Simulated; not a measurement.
# Cs3C: a trial structure relaxed

The task: take a trial cell of Cs3C to zero force and stress.

Program: an electronic-structure code. Level of theory: DFT PBE, scalar-relativistic, plane waves, PAW. These are calculated values, not measurements.

**1. Starting point**

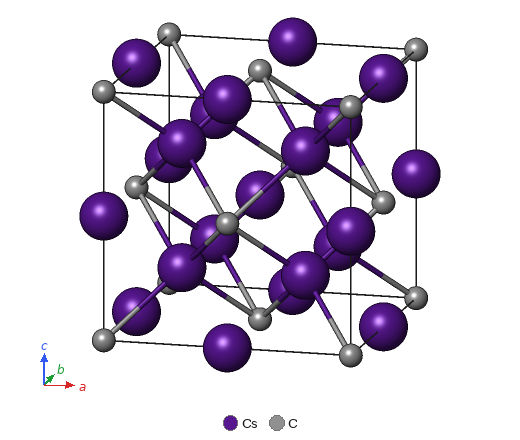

The starting structure, seen slightly off an axis (caesium purple, carbon grey). Atoms on the faces are drawn again on the opposite ones. The cell drawn here is the conventional one.

As a file:

```cif
data_structure
_symmetry_space_group_name_H-M 'Fm-3m'
_symmetry_Int_Tables_number 225
_cell_length_a 8.9239
_cell_length_b 8.9239
_cell_length_c 8.9239
_cell_angle_alpha 90.000
_cell_angle_beta 90.000
_cell_angle_gamma 90.000
_cell_volume 710.66
loop_
_atom_site_label
_atom_site_type_symbol
_atom_site_symmetry_multiplicity
_atom_site_Wyckoff_symbol
_atom_site_fract_x
_atom_site_fract_y
_atom_site_fract_z
_atom_site_occupancy
Cs1 Cs 8 c 0.25000 0.75000 0.75000 1
Cs2 Cs 4 b 0.50000 0.00000 0.00000 1
C1 C 4 a 0.00000 0.00000 0.00000 1
```

A structure generator made this guess: species swapped into a database cell of Ta3Ru (Fm-3m, No. 225), with Cs on the Ta sites and C on the Ru sites. Its size is a rough estimate.

**2. The guess as it stands, on a coarse mesh**

File input.yaml:

```yaml
crystal:
  lattice:
    - [0.0, 4.46194936, 4.46194936]
    - [4.46194936, 0.0, 4.46194936]
    - [4.46194936, 4.46194936, 0.0]
  atoms:
    - { symbol: Cs, position: [0.25, 0.25, 0.25] }
    - { symbol: Cs, position: [0.75, 0.75, 0.75] }
    - { symbol: Cs, position: [0.5, 0.5, 0.5] }
    - { symbol: C, position: [0.0, 0.0, 0.0] }
basis:
  ecutwfc: 420
kpoints:
  mp_grid: { grid: [4, 4, 4] }
hamiltonian:
  xc: pbe
scf:
  occupations: { method: gaussian, width: 0.1 }
  lower_state_search: "off"
output:
  forces: true
  stress: true
  eigenvalues: true
```

Command:

```bash
$ dft run input.yaml --threads 1 --pin off --max-ram 2560MiB --backend cpu --events-out ev --progress --plain --runs-dir out
```

Output, shortened:

```text
Warning: RAYON_NUM_THREADS=1 ignored (pool sized by the plan → 1); use --threads N
[...]
Pseudopotentials: kind: paw
Pseudopotential: Cs, paw, valence charge 9, recommended cutoff 420 eV (normal), Cs.paw
Pseudopotential: C, paw, valence charge 4, recommended cutoff 420 eV (normal), C.paw
Functional definition: PBE
[...]
Crystal: 4 atoms, lattice volume = 177.666 Å³
Basis set: ecut = 420 eV, 3479 PW (Γ), exchange–correlation on 90×90×90 points (8 copies of the dense FFT grid, shifted against one another)
Bands: 20, of which v1, the nominal top of the filled ones, is band 16 counted from 1 (15 counted from 0)
Symmetry: 48 space group operations
Space group: Fm-3m (ITA 225), of the structure as read, at distance tolerance 5.6e-5 Å
k-points: 8 of 64
[...]
SCF iter   1: F=—  HF=-17257.402678 eV  |F-HF|=—  |Δ(HF+E_count)|=         —  Δρ=1.36e-3  dr2=5.33e-3  ethr=1.77e-3  ⟨swp⟩=8.8  Hψ=886  notcnv=0
[...]
SCF iter   8: F=-17257.407366 eV  HF=-17257.407366 eV  |F-HF|=3.52e-9  |Δ(HF+E_count)|=   2.13e-8  Δρ=1.59e-6  dr2=1.33e-8  ethr=3.23e-10  ⟨swp⟩=6.8  Hψ=837  notcnv=0
[...]
SCF converged after 8 iterations
Free energy (F): -17257.407366 eV
[...]
E sigma→0 (E₀):  -17257.379568 eV
Entropy (-TS):   -0.055596 eV (-13.899 meV/atom)
Fermi energy:    5.894991 eV
[...]
--- Forces (eV/Å), atoms counted from 1 ---
  atom   1  Cs    -0.00000000    -0.00000000    -0.00000000
  atom   2  Cs     0.00000000     0.00000000     0.00000000
  atom   3  Cs     0.00000000    -0.00000000    -0.00000000
  atom   4  C     -0.00000000     0.00000000     0.00000000
[...]
--- Stress (GPa, compression-positive) ---
       -0.442613       0.000000       0.000000
        0.000000      -0.442613      -0.000000
       -0.000000      -0.000000      -0.442613
  P = ⅓ Tr σ = -0.4426 GPa (-4.426 kbar)
--- Band table (eV; the first three rows and the last of 8) ---
  k-point 0: bands = ["-18.1938", "-17.3643", "-17.3252", "-5.1952", "-5.1952", "-5.1952", "-4.4351", "-4.4351", "-4.4351", "-3.8815", "-3.8815", "-3.8815", "-1.6628", "5.7648", "5.7648", "5.7648", "5.7706", "6.5668", "6.5668", "8.7408"]
[...]
```

Run time: 4.7 s. Hardware: 1 thread of Arm Neoverse N1, shared host; peak memory 0.39 GiB.

The probe gives pressure -0.4 GPa, largest force 0.00 eV/Å, gap on this mesh none (metal). The relaxation goes to the converged mesh at once.

**3. Spin check on a coarse mesh**

Changes to input.yaml since step 2:

```diff
@@ -9,3 +9,3 @@
     - { symbol: Cs, position: [0.5, 0.5, 0.5] }
-    - { symbol: C, position: [0.0, 0.0, 0.0] }
+    - { symbol: C, position: [0.0, 0.0, 0.0], spin: 1.0 }
 basis:
@@ -23 +23,4 @@
   eigenvalues: true
+  populations: true
+magnetization:
+  spin_polarized: true
```

Command:

```bash
$ dft run input.yaml --threads 1 --pin off --max-ram 2560MiB --backend cpu --events-out ev --progress --plain --runs-dir out
```

Output, shortened:

```text
[...]
SCF converged after 13 iterations
Magnetization: 1.0313 μB (16.0156 up, 14.9844 down)
Absolute magnetization: 1.5375 μB (∫|ρ↑−ρ↓|, with the PAW one-centre terms)
Spin contamination: 0.1336 ħ² per cell (⟨S²⟩ above its minimum at these occupations)
Per-site moments (μB) at R_I (Å): [(-0.02068319195143388, 1.5939666171658835), (-0.02068319195143392, 1.5939666171658835), (-0.055836229836503035, 1.5939666171658835), (1.1824251194160613, 1.5939666171658835)]
Free energy (F): -17257.571079 eV
[...]
E sigma→0 (E₀):  -17257.561757 eV
Entropy (-TS):   -0.018645 eV (-4.661 meV/atom)
Fermi energy:    6.232978 eV
[...]
--- Forces (eV/Å), atoms counted from 1 ---
  atom   1  Cs     0.00000000    -0.00000000    -0.00000000
  atom   2  Cs     0.00000000     0.00000000    -0.00000000
  atom   3  Cs     0.00000000    -0.00000000     0.00000000
  atom   4  C     -0.00000000     0.00000000    -0.00000000
[...]
--- Stress (GPa, compression-positive) ---
       -0.265280       0.000000       0.000000
        0.000000      -0.265280      -0.000000
        0.000000       0.000000      -0.265280
  P = ⅓ Tr σ = -0.2653 GPa (-2.653 kbar)
--- Band table (eV; the first three rows and the last of 16) ---
  k-point 0 ↑: bands = ["-18.1561", "-17.3566", "-17.3197", "-5.1519", "-5.1519", "-5.1519", "-4.4195", "-4.4195", "-4.4195", "-3.8686", "-3.8686", "-3.8686", "-2.2619", "5.3617", "5.3617", "5.3617", "5.7948", "6.6374", "6.6374", "8.8092"]
[...]
--- Löwdin populations: 4 sites ---
  site symbol       q [e]    m [muB]
     0     Cs      8.3934    -0.0639
     1     Cs      8.3934    -0.0639
     2     Cs      8.3077    -0.0565
     3      C      5.1601     1.3491
  spilling = 0.024045 (of n_electrons = 31.000000)
```

Wall time 13 s (1 thread of Arm Neoverse N1, shared host); peak memory 0.42 GiB.

Per atom:

```csv
atom,moment in the atom's sphere (μB),Löwdin electrons
Cs1,-0.02,8.39
Cs2,-0.02,8.39
Cs3,-0.06,8.31
C4,1.18,5.16
```

The Löwdin counts miss 0.75 of the 31 electrons, which the atomic orbitals do not span, so they are no charges.

The same cell is solved with trial moments on C. The largest site moment that stays is 1.18 μB and the cell's total 1.03 μB. The workflow keeps spin only above 0.25 μB on a site, so spin is kept from here on.

(Part 1 of 2 ends here.)
